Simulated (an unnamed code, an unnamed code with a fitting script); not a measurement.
**Volume and stiffness of RbCaH3 (Pm-3m) on a ladder of methods**

Wanted: volume and stiffness of RbCaH3 (Pm-3m), rung by rung, with cost.

Program: the unnamed code. Level of theory: density functionals and EXX+RPA, plane waves. Results are calculated unless marked as measured.

**1. Set-up**

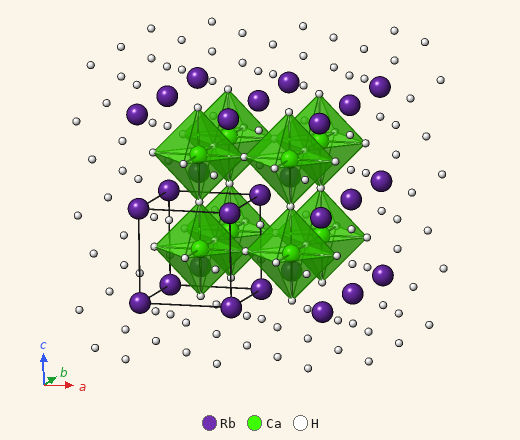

The starting structure, seen slightly off an axis (rubidium purple, calcium green, hydrogen white). 2×2×2 cells are drawn. Some periodic images of atoms are drawn too.

As a file:

```cif
data_structure
_symmetry_space_group_name_H-M 'P 1'
_symmetry_Int_Tables_number 1
_cell_length_a 4.5470
_cell_length_b 4.5470
_cell_length_c 4.5470
_cell_angle_alpha 90.000
_cell_angle_beta 90.000
_cell_angle_gamma 90.000
_cell_volume 94.01
loop_
_atom_site_label
_atom_site_type_symbol
_atom_site_fract_x
_atom_site_fract_y
_atom_site_fract_z
_atom_site_occupancy
Rb1 Rb 0.00000 0.00000 0.00000 1
Ca2 Ca 0.50000 0.50000 0.50000 1
H3 H 0.00000 0.50000 0.50000 1
H4 H 0.50000 0.00000 0.50000 1
H5 H 0.50000 0.50000 0.00000 1
```

Geometry: measured (diffraction), cell scaled evenly, ions relaxed with r2SCAN. The runs that relaxed it are not among those shown. The program's search for lower electronic states was switched off, so nothing shows that the state found is the lowest. The default PAW set here is soft_2. Its files were made with PBE; for other functionals the partial waves and projectors stay those of PBE.

**2. Energy LDA**

This step: DFT, LDA, plane waves, PAW.

Contents of input.yaml:

```yaml
crystal:
  lattice:
    - [4.547, 0.0, 0.0]
    - [0.0, 4.547, 0.0]
    - [0.0, 0.0, 4.547]
  atoms:
    - { symbol: Rb, position: [0.0, 0.0, 0.0] }
    - { symbol: Ca, position: [0.5, 0.5, 0.5] }
    - { symbol: H, position: [0.0, 0.5, 0.5] }
    - { symbol: H, position: [0.5, 0.0, 0.5] }
    - { symbol: H, position: [0.5, 0.5, 0.0] }
kpoints:
  mp_grid: { grid: [6, 6, 6] }
hamiltonian:
  xc: lda
scf:
  occupations: { method: fixed }
  n_extra_bands: 5
  lower_state_search: "off"
  convergence: { dr2_threshold: 1.0e-09 }
output:
  eigenvalues: true
basis:
  ecutwfc: 650
```

The run is started by

```console
$ dft run input.yaml --threads 4 --pin off --max-ram 18432MiB --backend cpu --events-out ev --progress --plain --runs-dir out
```

Numbers of over 12 decimals in the logs are rounded to 6 here.

What it wrote:

```text
scf.n_extra_bands = 5 over 11 filled bands (N_el = 22.0): the run solves 16 bands
Engine: dft, aarch64-unknown-linux-gnu
Pseudopotentials: kind: paw
Pseudopotential: Rb, paw, valence charge 9, recommended cutoff 420 eV (normal), Rb.paw
Pseudopotential: Ca, paw, valence charge 10, recommended cutoff 420 eV (normal), Ca.paw
Pseudopotential: H, paw, valence charge 1, recommended cutoff 420 eV (normal), H.paw
Functional definition: SPW92
  exchange = slater_x
  correlation = pw_c
Crystal: 5 atoms, lattice volume = 94.010 Å³
Basis set: ecut = 650 eV, 3575 PW (Γ)
Bands: 16, of which v1, the nominal top of the filled ones, is band 11 counted from 1 (10 counted from 0)
Symmetry: 48 space group operations
Space group: Pm-3m (ITA 221), of the structure as read, at distance tolerance 4.5e-5 Å
k-points: 20 of 216
Non-local potential: Rb, projectors of the file, l = 0: 3, l = 1: 2, l = 2: 2
Non-local potential: Ca, projectors of the file, l = 0: 3, l = 1: 2, l = 2: 2
Non-local potential: H, projectors of the file, l = 0: 2, l = 1: 1
PAW form: soft (Blöchl's): semilocal exchange-correlation on the pseudo side does not see the compensation charge
PAW frozen core: Rb, regenerated for the run's functional, and the local potential with it (the file was generated under x = pbe(κ = 0.804, μ = 0.219515), c = pbe(β = 0.066725))
PAW frozen core: Ca, regenerated for the run's functional, and the local potential with it (the file was generated under x = pbe(κ = 0.804, μ = 0.219515), c = pbe(β = 0.066725))
PAW one-centre angular grid: Rb, 110 points (default); XC on 64 Gauss nodes
PAW one-centre angular grid: Ca, 110 points (default); XC on 64 Gauss nodes
PAW one-centre angular grid: H, 110 points (default); XC on 64 Gauss nodes
Initial density: superposition of atomic densities (neutral atoms: chi_scale 0, normalization atom), corrected by the library's trained network
Initial wavefunctions: pseudopotential atomic-orbital guess
Functional: x = slater, c = lda
SCF iter   1: F=—  HF=-4992.325821 eV  |F-HF|=—  |Δ(HF+E_count)|=         —  Δρ=1.06e-2  dr2=9.55e-2  ethr=1.77e-3  ⟨swp⟩=4.9  Hψ=1545  notcnv=0  defer=43
preconditioner: auto → Resta (q_TF=auto, 2.142 Å⁻¹)  ε∞=2.7  [insulator: Δε(μ)=2.760 eV  Ē_g=10.305 eV  n_scr=18 (ndim 8)  ℏωp=13.3 eV  f_vac=0.000  ε∞_Penn≈2.7]
SCF iter   2: F=—  HF=-4992.297206 eV  |F-HF|=—  |Δ(HF+E_count)|=   2.86e-2  Δρ=4.28e-3  dr2=1.62e-2  ethr=4.34e-4  ⟨swp⟩=1.6  Hψ=499  notcnv=0  defer=45
SCF iter   3: F=—  HF=-4992.291728 eV  |F-HF|=—  |Δ(HF+E_count)|=   5.48e-3  Δρ=4.49e-4  dr2=1.13e-4  ethr=7.36e-5  ⟨swp⟩=2.0  Hψ=407  notcnv=0  defer=52
SCF iter   4: F=—  HF=-4992.291767 eV  |F-HF|=—  |Δ(HF+E_count)|=   3.85e-5  Δρ=8.56e-5  dr2=3.73e-6  ethr=5.12e-7  ⟨swp⟩=2.4  Hψ=489  notcnv=0  defer=52
SCF iter   5: F=—  HF=-4992.291770 eV  |F-HF|=—  |Δ(HF+E_count)|=   2.68e-6  Δρ=9.87e-6  dr2=5.97e-8  ethr=1.69e-8  ⟨swp⟩=2.8  Hψ=444  notcnv=0  defer=21
SCF iter   6: F=—  HF=-4992.291765 eV  |F-HF|=—  |Δ(HF+E_count)|=   4.63e-6  Δρ=1.29e-6  dr2=1.05e-9  ethr=2.71e-10  ⟨swp⟩=2.0  Hψ=445  notcnv=0  defer=20
SCF iter   7: F=-4992.291765 eV  HF=-4992.291765 eV  |F-HF|=1.09e-11  |Δ(HF+E_count)|=  4.07e-10  Δρ=2.49e-7  dr2=6.84e-11  ethr=4.55e-12  ⟨swp⟩=9.0  Hψ=1761  notcnv=0
SCF 1 converged in 7 iterations: F = -4992.291765 eV  dr2 = 6.84e-11
[...]
SCF converged after 7 iterations
Free energy (F): -4992.291765 eV
Harris-Foulkes:  -4992.291765 eV  (|F-HF|=1.09e-11)
Internal energy: -4992.291765 eV  (E = F + TS)
E sigma→0 (E₀):  -4992.291765 eV
Fermi energy:    1.816746 eV
--- Per-component energies (eV) ---
  E_band       = -263.942780
  E_kinetic    = 507.689048
  E_local      = -1423.485722  (includes V_loc(G=0)·N_el)
  E_nonlocal   = 247.937561
  E_hartree    = 425.437864
  E_xc         = -289.774034
  E_vxc        = -339.663551  (∫ρ·V_xc dr)
  E_paw        = -3340.983543  (= ΣΔE_a)
  E_vpaw       = -107.295711  (= ΣTr[D̂ρ^β])
  E_aug_tail   = -0.000017  (compensation charges beyond the density's cutoff)
  E_ewald      = -1119.667348
  E_core_change = 0.554425  (= ΣΔE_core)
  E_smearing   = -0.000000  (= −TS)
  E_closure    = 0.000000  (closes the sum)
  Σ components = -4992.291765   (vs F -4992.291765, Δ=0.00e0)
--- Band table (eV; the first three rows and the last of 20) ---
  k-point 0: bands = [... 7 lower, -7.4937, -0.9891, 1.4523, 1.4523, 7.7173, 7.7173, 7.7173, 9.0291, ... 1 higher]
  k-point 1: bands = [... 7 lower, -7.4905, -0.7611, 1.4748, 1.5096, 7.5732, 7.5732, 7.7842, 8.1250, ... 1 higher]
  k-point 2: bands = [... 7 lower, -7.4841, -0.1794, 1.3611, 1.6324, 7.3340, 7.3340, 7.5506, 7.8343, ... 1 higher]
  k-point 19: bands = [... 7 lower, -7.6198, 1.6196, 1.6196, 1.6196, 6.0405, 6.0405, 6.0405, 7.2905, ... 1 higher]
```

Wall time 0.73 s (4 threads of Arm Neoverse V2, shared host); peak memory 0.4 GiB.

Reading the cycles: dr2 is the Hartree energy of the density residual (eV), the measure of convergence; HF is the Harris–Foulkes estimate of the energy, which meets the free energy F at convergence.

Total energy -4992.2918 eV.

**3. Energy r2SCAN**

The meta-GGA depends on the orbitals through the kinetic-energy density, which usually opens the gap somewhat.

This step: DFT, r2SCAN, plane waves, PAW.

input.yaml: that of step 2 with these lines changed.

```diff
@@ -14,3 +14,3 @@
 hamiltonian:
-  xc: lda
+  xc: r2scan
 scf:
```

What it wrote:

```text
[...]
Crystal: 5 atoms, lattice volume = 94.010 Å³
Basis set: ecut = 650 eV, 3575 PW (Γ), exchange–correlation on 160×160×160 points (64 copies of the dense FFT grid, shifted against one another)
Bands: 16, of which v1, the nominal top of the filled ones, is band 11 counted from 1 (10 counted from 0)
Symmetry: 48 space group operations
[...]
k-points: 20 of 216
[...]
--- Band table (eV; the first three rows and the last of 20) ---
  k-point 0: bands = [... 7 lower, -7.9473, -0.9634, 1.3608, 1.3608, 8.5488, 8.5488, 8.5488, 9.8126, ... 1 higher]
  k-point 1: bands = [... 7 lower, -7.9443, -0.7442, 1.3811, 1.4125, 8.3849, 8.3849, 8.6156, 8.9218, ... 1 higher]
  k-point 2: bands = [... 7 lower, -7.9382, -0.1927, 1.2886, 1.5221, 8.1168, 8.1168, 8.3299, 8.5293, ... 1 higher]
  k-point 19: bands = [... 7 lower, -8.0609, 1.5079, 1.5079, 1.5079, 6.7177, 6.7177, 6.7177, 8.2439, ... 1 higher]
[key lines of the parts left out:]
SCF converged after 7 iterations
Free energy (F): -5149.991296 eV
Fermi energy:    1.685347 eV
```

The job ended after 1.7 s (4 threads; peak memory 0.59 GiB; 6.2 s of CPU time).

Total energy -5149.9913 eV.

**4. Energy r2SCAN+rVV10**

This step: DFT, r2SCAN with rVV10, plane waves, PAW.

input.yaml: that of step 3 with these lines changed.

```diff
@@ -15,2 +15,3 @@
   xc: r2scan
+  dispersion: rvv10
 scf:
```

What it wrote:

```text
[...]
Crystal: 5 atoms, lattice volume = 94.010 Å³
Basis set: ecut = 650 eV, 3575 PW (Γ), exchange–correlation on 180×180×180 points (64 copies of the dense FFT grid, shifted against one another)
Bands: 16, of which v1, the nominal top of the filled ones, is band 11 counted from 1 (10 counted from 0)
Symmetry: 48 space group operations
[...]
k-points: 20 of 216
[...]
--- Band table (eV; the first three rows and the last of 20) ---
  k-point 0: bands = [... 7 lower, -7.9282, -0.9977, 1.3483, 1.3483, 8.5264, 8.5264, 8.5264, 9.7503, ... 1 higher]
  k-point 1: bands = [... 7 lower, -7.9251, -0.7769, 1.3675, 1.4009, 8.3600, 8.3600, 8.5943, 8.8672, ... 1 higher]
  k-point 2: bands = [... 7 lower, -7.9190, -0.2204, 1.2696, 1.5127, 8.0890, 8.0890, 8.2862, 8.4641, ... 1 higher]
  k-point 19: bands = [... 7 lower, -8.0439, 1.4906, 1.4906, 1.4906, 6.6695, 6.6695, 6.6695, 8.1897, ... 1 higher]
[key lines of the parts left out:]
SCF converged after 7 iterations
Free energy (F): -5147.687184 eV
Fermi energy:    1.669518 eV
```

The job ended after 3.7 s (4 threads; peak memory 0.74 GiB).

Total energy -5147.6872 eV.

**5. Energy r2SCAN-D4**

This step: DFT, r2SCAN with D4 dispersion, plane waves, PAW.

input.yaml: that of step 4 with these lines changed.

```diff
@@ -15,3 +15,3 @@
   xc: r2scan
-  dispersion: rvv10
+  dispersion: d4
 scf:
```

What it wrote:

```text
[...]
Crystal: 5 atoms, lattice volume = 94.010 Å³
Basis set: ecut = 650 eV, 3575 PW (Γ), exchange–correlation on 160×160×160 points (64 copies of the dense FFT grid, shifted against one another)
Bands: 16, of which v1, the nominal top of the filled ones, is band 11 counted from 1 (10 counted from 0)
Symmetry: 48 space group operations
[...]
k-points: 20 of 216
[...]
--- Band table (eV; the first three rows and the last of 20) ---
  k-point 0: bands = [... 7 lower, -7.9473, -0.9634, 1.3608, 1.3608, 8.5488, 8.5488, 8.5488, 9.8126, ... 1 higher]
  k-point 1: bands = [... 7 lower, -7.9443, -0.7442, 1.3811, 1.4125, 8.3849, 8.3849, 8.6156, 8.9218, ... 1 higher]
  k-point 2: bands = [... 7 lower, -7.9382, -0.1927, 1.2886, 1.5221, 8.1168, 8.1168, 8.3299, 8.5293, ... 1 higher]
  k-point 19: bands = [... 7 lower, -8.0609, 1.5079, 1.5079, 1.5079, 6.7177, 6.7177, 6.7177, 8.2439, ... 1 higher]
[key lines of the parts left out:]
SCF converged after 7 iterations
Free energy (F): -5150.156367 eV
Fermi energy:    1.685347 eV
```

Run time: 1.7 s. Hardware: 4 threads; peak memory 0.58 GiB.

Total energy -5150.1564 eV.

**6. Energy HSE06**

The screened hybrid is the usual rung above semilocal functionals: a quarter of exact exchange, cut off beyond a few ångström.

This step: DFT, HSE06, plane waves, PAW.

input.yaml: that of step 5 with these lines changed.

```diff
@@ -12,6 +12,5 @@
 kpoints:
-  mp_grid: { grid: [6, 6, 6] }
+  mp_grid: { grid: [4, 4, 4] }
 hamiltonian:
-  xc: r2scan
-  dispersion: d4
+  xc: hse06
 scf:
```

What it wrote:

```text
[...]
davidson cushion auto → on  (no smearing: the cushion is to keep the highest requested band from converging to the state above it; pin scf.eigensolver.cushion to override)
Crystal: 5 atoms, lattice volume = 94.010 Å³
Basis set: ecut = 650 eV, 3575 PW (Γ)
Bands: 16, of which v1, the nominal top of the filled ones, is band 11 counted from 1 (10 counted from 0)
Symmetry: 48 space group operations
[...]
k-points: 10 of 64
[...]
E sigma→0 (E₀):  -5137.286649 eV
Fermi energy:    1.195929 eV
[...]
--- Band table (eV; the first three rows and the last of 10) ---
  k-point 0: bands = [... 7 lower, -8.7009, -1.7015, 0.9057, 0.9057, 9.1172, 9.1172, 9.1172, 9.9290, ... 1 higher]
  k-point 1: bands = [... 7 lower, -8.6947, -1.1857, 0.8892, 1.0205, 8.7011, 8.7852, 8.7852, 9.0921, ... 1 higher]
  k-point 2: bands = [... 7 lower, -8.6884, -0.3761, 0.5354, 1.1441, 8.3658, 8.5342, 8.5342, 8.9929, ... 1 higher]
  k-point 9: bands = [... 7 lower, -8.8193, 1.0092, 1.0092, 1.0092, 7.0659, 7.0659, 7.0659, 8.2324, ... 1 higher]
[key lines of the parts left out:]
Free energy (F): -5137.286649 eV
```

It took 10 s on 4 threads; peak memory 2.4 GiB.

Total energy -5137.2866 eV.

**7. Energy HSE06-D3(BJ)**

This step: DFT, HSE06 with D3(BJ) dispersion, plane waves, PAW.

input.yaml: that of step 6 with these lines changed.

```diff
@@ -15,2 +15,3 @@
   xc: hse06
+  dispersion: d3bj
 scf:
```

What it wrote:

```text
[...]
Crystal: 5 atoms, lattice volume = 94.010 Å³
Basis set: ecut = 650 eV, 3575 PW (Γ)
Bands: 16, of which v1, the nominal top of the filled ones, is band 11 counted from 1 (10 counted from 0)
Symmetry: 48 space group operations
[...]
k-points: 10 of 64
[...]
SCF iter   1: F=—  HF=-5134.616426 eV  |F-HF|=—  |Δ(HF+E_count)|=         —  Δρ=1.11e-3  dr2=1.33e-3  ethr=1.77e-3  ⟨swp⟩=12.1  Hψ=932  notcnv=0
[...]
E sigma→0 (E₀):  -5138.148505 eV
Fermi energy:    1.195929 eV
[...]
--- Band table (eV; the first three rows and the last of 10) ---
  k-point 0: bands = [... 7 lower, -8.7009, -1.7015, 0.9057, 0.9057, 9.1172, 9.1172, 9.1172, 9.9290, ... 1 higher]
  k-point 1: bands = [... 7 lower, -8.6947, -1.1857, 0.8892, 1.0205, 8.7011, 8.7852, 8.7852, 9.0921, ... 1 higher]
  k-point 2: bands = [... 7 lower, -8.6884, -0.3761, 0.5354, 1.1441, 8.3658, 8.5342, 8.5342, 8.9929, ... 1 higher]
  k-point 9: bands = [... 7 lower, -8.8193, 1.0092, 1.0092, 1.0092, 7.0659, 7.0659, 7.0659, 8.2324, ... 1 higher]
[key lines of the parts left out:]
Free energy (F): -5138.148505 eV
```

The job ended after 11 s (4 threads; peak memory 2.4 GiB; 38 s of CPU time).

Total energy -5138.1485 eV.

**8. Energy RPA**

The RPA correlation energy is summed at several response cutoffs, since it converges slowly from above.

This step: EXX+RPA on LDA, plane waves, norm-conserving pseudopotentials.

input.yaml, the sections that differ from step 7:

```yaml
hamiltonian:
  xc: lda
  pseudopotentials: { kind: nc, xc_functional: pbe }
scf:
  occupations: { method: fixed }
  lower_state_search: "off"
  convergence: { dr2_threshold: 1.0e-09 }
output:
  rpa_energy:
    ecut_chi_ladder: [204, 238, 272, 306, 340]
    long_wavelength: optical_limit
    n_empty_bands: 473
basis:
  ecutwfc: 979.609905
  xc_grid: 3
# crystal, kpoints: as in step 7
```

What it wrote:

```text
[...]
Crystal: 5 atoms, lattice volume = 94.010 Å³
Basis set: ecut = 979.609905 eV, 6619 PW (Γ), exchange–correlation on 144×144×144 points (27 copies of the dense FFT grid, shifted against one another)
Bands: 16, of which v1, the nominal top of the filled ones, is band 11 counted from 1 (10 counted from 0)
Symmetry: 48 space group operations
[...]
k-points: 10 of 64
[...]
SCF iter   1: F=—  HF=-1832.224432 eV  |F-HF|=—  |Δ(HF+E_count)|=         —  Δρ=4.53e-2  dr2=2.49e0  ethr=3.10e-3  ⟨swp⟩=6.7  Hψ=888  notcnv=0  defer=19
[...]
SCF iter   8: F=-1831.307606 eV  HF=-1831.307606 eV  |F-HF|=3.51e-10  |Δ(HF+E_count)|=   1.44e-8  Δρ=7.66e-7  dr2=3.88e-10  ethr=4.55e-12  ⟨swp⟩=13.4  Hψ=1275  notcnv=0
SCF 1 converged in 8 iterations: F = -1831.307606 eV  dr2 = 3.88e-10
NSCF: frozen V_eff on 10 k-points
EXX+RPA screening: q 1/10 (q-point 4)
EXX+RPA screening: q 2/10 (q-point 5)
EXX+RPA screening: q 3/10 (q-point 8)
EXX+RPA screening: q 4/10 (q-point 7)
EXX+RPA screening: q 5/10 (q-point 2)
EXX+RPA screening: q 6/10 (q-point 9)
EXX+RPA screening: q 7/10 (q-point 3)
EXX+RPA screening: q 8/10 (q-point 6)
EXX+RPA screening: q 9/10 (q-point 10)
EXX+RPA screening: q 10/10 (q-point 1)
SCF converged after 8 iterations
Free energy (F): -1831.307606 eV
[...]
Internal energy: -1831.307606 eV  (E = F + TS)
E sigma→0 (E₀):  -1831.307606 eV
Fermi energy:    1.916861 eV
[...]
--- Band table (eV; the first three rows and the last of 10) ---
  k-point 0: bands = [... 7 lower, -7.3474, -0.9006, 1.5457, 1.5457, 7.8662, 7.8662, 7.8662, 9.1350, ... 1 higher]
  k-point 1: bands = [... 7 lower, -7.3409, -0.4085, 1.5500, 1.6638, 7.5929, 7.5929, 7.8408, 8.0117, ... 1 higher]
  k-point 2: bands = [... 7 lower, -7.3343, 0.3958, 1.1836, 1.7940, 7.3770, 7.3770, 7.5767, 7.9841, ... 1 higher]
  k-point 9: bands = [... 7 lower, -7.4761, 1.7120, 1.7120, 1.7120, 6.1672, 6.1672, 6.1672, 7.3622, ... 1 higher]
--- EXX+RPA: 4×4×4 mesh (10 irreducible q, 220/640 k–q pairs), 484 bands' worth read of 489 solved (the sum completed by the states above those read; Γ's head and wings end at those read), 11 occupied, 13 frequency nodes, the response taken to reach 1070.4 eV, pair-density box ratio 4, q→0 included in E_x (Coulomb truncated on the Wigner–Seitz cell) and E_c (k·p head, wings) ---
  smallest occupied→empty transition 2.936e0 eV, smallest direct gap 2.936e0 eV
  indirect gap at most 2.936e0 eV, over 10 k-points of the mesh
  bands read: the sum over 484 bands ends inside a degenerate multiplet in 3 slots, whose members it reads at an even weight; the widest, k=0: bands 483 to 485 (counted from 1) at 2/3 each
  E_x                     =      -250.933769 eV
  E_xc[n_v+n_c], E_xc[n_v] =      -410.974367, -263.408953 eV (parent functional, the pass's orbitals; any nonlocal part keeps n_c)
  E_c ladder  E_cut^χ (eV)   ⟨N_G⟩      E_cut^sphere (eV)      E_c (eV)
                  204.00      618.9            203.31        -28.395024
                  238.00      784.1            238.06        -29.392465
                  272.00      960.1            272.47        -30.116580
                  306.00     1137.4            305.05        -30.636025
                  340.00     1338.9            340.09        -31.064655
  E_c(E_cut→∞)            =       -33.336126 ± 0.044432 eV  (E_cut^-3/2 fit over 5 rungs)
  S(q), 6 of 9 wave vectors   |q| (1/Å)       S_0(q)   S_0 (bands read)   S_RPA(q)   (top rung; structure_factors; the frequency nodes sum S_0 to within 3.1e-7)
    ( 0.0000,  0.0000,  0.2500)    0.34546     0.029135           0.029094   0.016533
    ( 0.0000,  0.2500,  0.2500)    0.48855     0.055988           0.055906   0.032570
    ( 0.2500,  0.2500,  0.2500)    0.59835     0.080882           0.080759   0.048130
    ( 0.0000,  0.0000,  0.5000)    0.69092     0.103289           0.103124   0.063039
    ( 0.0000,  0.2500,  0.5000)    0.77247     0.125531           0.125323   0.077816
    ( 0.2500,  0.2500,  0.5000)    0.84620     0.146341           0.146090   0.092147
  core–valence xc dropped  : E_EXX =     -1671.267008 eV   E_EXX+RPA =     -1704.603135 eV
  core–valence xc semilocal: E_EXX =     -1818.832422 eV   E_EXX+RPA =     -1852.168548 eV
```

Run time: 9.1 min. Hardware: 4 threads; peak memory 2.6 GiB; 36 min of CPU time.

This step gave:

```yaml
exact_exchange_energy: -250.9338 eV
rpa_correlation_energy: -33.34 eV
```

Extrapolated from these cutoffs, the correlation energy is -6.67 eV per atom (fit error 0.01); such a limit moves with the range of cutoffs.

RPA ladder, by row:

| response cutoff (eV) | mean plane waves | sphere-equivalent cutoff (eV) | correlation energy (eV) |
| --- | --- | --- | --- |
| 204 | 618.9 | 203.3 | -28.39 |
| 238 | 784.1 | 238.1 | -29.39 |
| 272 | 960.1 | 272.5 | -30.12 |
| 306 | 1137 | 305.1 | -30.64 |
| 340 | 1339 | 340.1 | -31.06 |

(Continued in part 2 of 2.)

[Paths, hosts, dates, memory and timing lines, banners, echoed tables and standing remarks are left out of the program output.]

[Logs are printed without paths, hosts, clocks, repeated set-up lines and the standing remarks that a program may print on its own settings, such as how far it seeks lower states.]

[Runs of the session that timed out or met a known fault of the program may be left out.]

[Hosts, paths, dates, database ids (printed as entryN), source tags and the programs' standing remarks are cut or masked in the printed files.]
